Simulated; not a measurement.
# ClGaH3OSi radical: trial inputs and their diagnosis

3 inputs were typed for ClGaH3OSi radical. Each is run as it stands; the log then has to tell whether the result can be used.

The runs use an electronic-structure code, Gaussian basis; the settings change from run to run.

**1. The geometry**

An earlier PBE0-D4 in a triple-zeta def2 set relaxation fixed the geometry.

SMILES `[SiH3][O][Ga][Cl]`, 7 atoms, charge 0, spin multiplicity 2.

Atoms are counted from 1 here; the program's logs count them from 0.

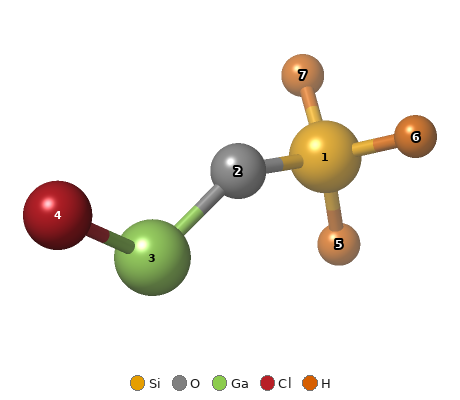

The structure; silicon amber, oxygen grey, gallium green, chlorine red, hydrogen orange; atoms are numbered from 1 in the order of the file.

**2. Input 1**

Input file in.yaml:

```yaml
crystal:
  periodic: [true, true, true]
  atoms:
    - {symbol: Si, position_ang: [-0.016360, 1.155495, 0.171212]}
    - {symbol: O, position_ang: [-0.022506, -0.478525, 0.202729]}
    - {symbol: Ga, position_ang: [0.104065, -1.850170, -0.862673]}
    - {symbol: Cl, position_ang: [-0.021993, -3.791418, 0.010039]}
    - {symbol: H, position_ang: [0.066859, 1.679196, -1.266260]}
    - {symbol: H, position_ang: [1.123813, 1.730133, 0.980657]}
    - {symbol: H, position_ang: [-1.274396, 1.674992, 0.740316]}
basis:
  gaussian: {orbitals: def2-mTZVPP}
magnetization: {spin_polarized: true, initial_magnetization: 3}
hamiltonian: {xc: {name: B3LYP}}
```

Run with:

```bash
$ dft run in.yaml --threads 4 --pin off --events-out ev --progress --plain --max-ram 10444MiB
```

The program printed:

```text
Error: YAML parse error: error: line 2 column 3: crystal: missing field `lattice` (a structure is typed as `lattice` and `atoms`, a molecule's as `atoms` in Å alone, or read from a run's directory, `checkpoint`)
 --> <input>:2:3
  |
1 | crystal:
2 |   periodic: [true, true, true]
  |   ^ crystal: missing field `lattice` (a structure is typed as `lattice` and `atoms`, a molecule's as `atoms` in Å alone, or read from a run's directory, `checkpoint`)
3 |   atoms:
4 |     - {symbol: Si, position_ang: [-0.016360, 1.155495, 0.171212]}
  |
```

Wall time 0.05 s (4 threads of Intel Xeon Platinum 8375C at 2.90GHz, shared host).

**Diagnosis.** Refused before any calculation. The molecule is marked periodic without a cell. It also asks for charge 0 and multiplicity 4, another species or state than the molecule above. Its coordinates are also moved off the relaxed structure (shortest distance 1.48 Å, against 1.49 Å), and have to be restored too. Cure: set periodic to false, or give a lattice, and set charge and spin to those of the species named.

**3. Input 2**

Input file in.yaml:

```yaml
crystal:
  periodic: [false, false, false]
  atoms:
    - {symbol: Si, position_ang: [-0.035551, 2.198755, 0.304548]}
    - {symbol: O, position_ang: [-0.021438, -0.896432, 0.386914]}
    - {symbol: Ga, position_ang: [0.150010, -3.559219, -1.669064]}
    - {symbol: Cl, position_ang: [0.029026, -7.229504, 0.115441]}
    - {symbol: H, position_ang: [0.174271, 3.145230, -2.339235]}
    - {symbol: H, position_ang: [2.134459, 3.185518, 1.787745]}
    - {symbol: H, position_ang: [-2.430797, 3.155673, 1.413652]}
basis:
  gaussian: {orbitals: aug-cc-pVTZ, final_grid: {core_spheres: 20, valence_spheres: 16, degree: 47}}
magnetization: {spin_polarized: true, initial_magnetization: 1}
hamiltonian: {xc: {name: wPBEh}, pseudopotentials: {relativity: none}}
accuracy: high
output: {forces: true}
```

Launched as before.

The program printed:

```text
Functional definition: wPBEh
  name "wPBEh"
  cite "Heyd, Scuseria & Ernzerhof, J. Chem. Phys. 118, 8207 (2003) doi:10.1063/1.1564060"
  cite "Krukau, Vydrov, Izmaylov & Scuseria, J. Chem. Phys. 125, 224106 (2006) doi:10.1063/1.2404663"
  cite "Heyd & Scuseria, J. Chem. Phys. 120, 7274 (2004) doi:10.1063/1.1668634"
  cite "Ernzerhof & Perdew, J. Chem. Phys. 109, 3313 (1998) doi:10.1063/1.476928"
  cite "Perdew, Burke & Ernzerhof, Phys. Rev. Lett. 77, 3865 (1996) doi:10.1103/PhysRevLett.77.3865"
  parent pbe
  parameter a = 0.25
  parameter omega = 0.11/bohr
  exchange = wpbe_x - a*pbe_x_sr(omega) + a*exact_x_sr(omega)
  correlation = pbe_c
4181 factors; integrals over basis functions are off by at most 1.6e-8 eV
270 factors; integrals over basis functions are off by at most 2.0e-9 eV
mean field evaluation 1: about -74813.2520 eV, gradient 6.7e1 eV
mean field evaluation 2: about -74017.3260 eV, gradient 1.4e2 eV
mean field evaluation 4: about -74480.0717 eV, gradient 9.9e1 eV
mean field evaluation 8: about -74843.7409 eV, gradient 1.1e1 eV
mean field evaluation 16: about -74845.8315 eV, gradient 2.4e0 eV
mean field evaluation 32: about -74846.0086 eV, gradient 9.9e-3 eV
mean field evaluation 64: about -74818.6409 eV, gradient 6.4e1 eV
Error: SIGTERM received: run cancelled behind 94 evaluations of the mean field
```

Run time: 91 s. Hardware: 4 threads of Intel Xeon Platinum 8375C at 2.90GHz, shared host.

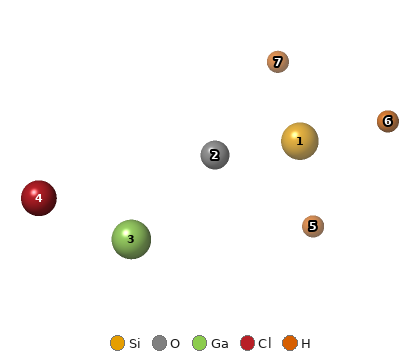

The geometry of this input.

**Diagnosis.** The run hit its time limit. The coordinates are in bohr but typed as ångström. The shortest distance is 2.81 Å (Si1–H6), against 1.49 Å in the relaxed molecule. Fix: take the coordinates from the file in ångström.

**4. Input 3**

Input file in.yaml:

```yaml
crystal:
  periodic: [false, false, false]
  atoms:
    - {symbol: Si, position_ang: [-0.018813, 1.163531, 0.161160]}
    - {symbol: O, position_ang: [-0.011344, -0.474371, 0.204746]}
    - {symbol: Ga, position_ang: [0.079382, -1.883457, -0.883230]}
    - {symbol: Cl, position_ang: [0.392220, 1.664383, -0.937870]}
    - {symbol: H, position_ang: [0.092220, 1.664383, -1.237870]}
    - {symbol: H, position_ang: [1.129507, 1.685703, 0.946034]}
    - {symbol: H, position_ang: [-1.286322, 1.669909, 0.748072]}
basis:
  gaussian: {orbitals: cc-pVTZ-DK, point_charges: [{charge: 2.00, position_ang: [4.386, 0.927, 0.794]}]}
total_charge: -1
hamiltonian: {xc: {name: PBE}}
correlation: {method: rpa, electrons: all}
```

The command is unchanged.

The program printed (excerpt; [...] marks lines left out):

```text
Functional definition: PBE
  name "PBE"
  cite "Perdew, Burke & Ernzerhof, Phys. Rev. Lett. 77, 3865 (1996) doi:10.1103/PhysRevLett.77.3865"
  parent pbe
[...]
1085 factors; integrals over basis functions are off by at most 1.4e-3 eV
[...]
a density is far from that of the atoms, so the factors are made again for it
1181 factors; integrals over basis functions are off by at most 9.8e-4 eV
[...]
mean field -75310.71073198 eV, -2767.6175719671 hartree, gradient 5.6e-6 eV, S^2 0.000000; 5 other end points of the search recorded, 0 dependent functions left out; unrestricted orbitals would lower it
unrestricted determinant -75234.82712466 eV, -2764.8289008340 hartree, S^2 0.9509
reference -75232.38086140 eV, -2764.7390023171 hartree; 37, 37 occupied and 146, 146 virtual orbitals, 1181 factors
Total energy: -75272.67899325 eV, -2766.2199313476 hartree
Relativity: scalar
```

It took 13 s on 4 threads of Intel Xeon Platinum 8375C at 2.90GHz, shared host; peak memory 0.64 GiB.

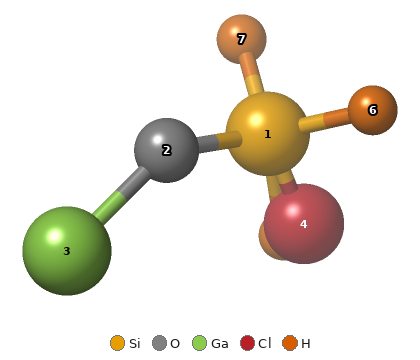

The geometry of this input.

**Diagnosis.** It ended without an error, which proves nothing about the input. One atom was put on top of another. The shortest distance is 0.42 Å (Cl4–H5), against 1.49 Å in the relaxed molecule. It also asks for charge -1 and multiplicity 1, another species or state than the molecule above. Its energy is no property of the relaxed molecule. Fix: restore the atom's position, and remove the point charge, and set charge and spin to those of the species named.

**5. How the tries ended**

```tsv
input	level	ended	cause	time
1	B3LYP/def2-mTZVPP	refused	the molecule is marked periodic without a cell	0.05 s
2	wPBEh/aug-cc-pVTZ	timeout	the coordinates are in bohr but typed as ångström	91 s
3	RPA/cc-pVTZ-DK	converged	one atom was put on top of another	13 s
```

In words: 1 refused, 1 timeout, 1 converged. A refusal costs next to no computing time. The dangerous case is the input that converges on a wrong geometry, charge, spin, basis or grid: often only a look at the input shows it.
